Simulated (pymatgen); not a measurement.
# Reading strain from powder lines: Eu₂CN₂O₂

Eu₂CN₂O₂ in the trigonal space group P3̄m1, a = 3.862 Å and c = 8.354 Å (computed by DFT). Kinematic patterns for X-rays of 0.8266 Å, computed for this cell and for copies with all axes scaled by +0.5 % and +1.0 %.

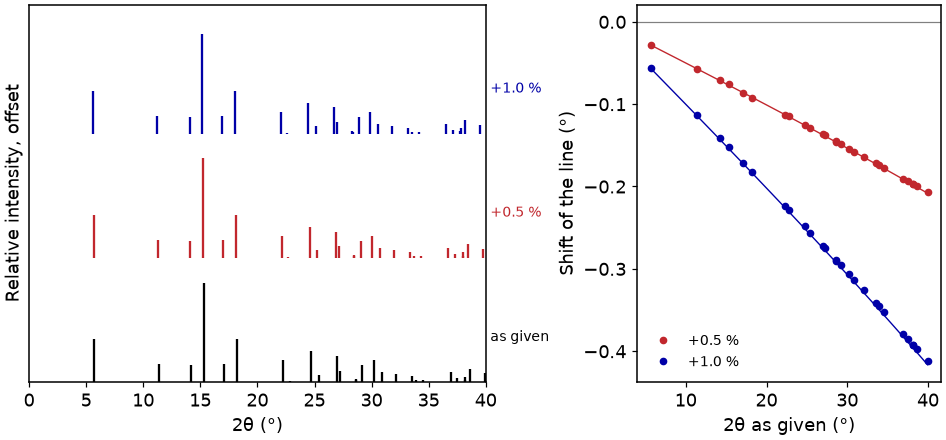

When every axis grows by 1.0 %, (001) at 5.67° moves by −0.06° and (212) at 39.95° by −0.41°. Differentiating Bragg's law gives Δ(2θ) = −2 tan θ · Δd/d (the curves on the right), so the same strain shifts lines at high angles most. That's why lattice constants are best taken from them. The run says nothing on whether this crystal structure is the stable one.

Wall times of the underlying runs (pymatgen, X-ray powder pattern, Eu2CN2O2): 3 runs, 1.2 s each, on 1 thread of Arm Neoverse V2, shared host.
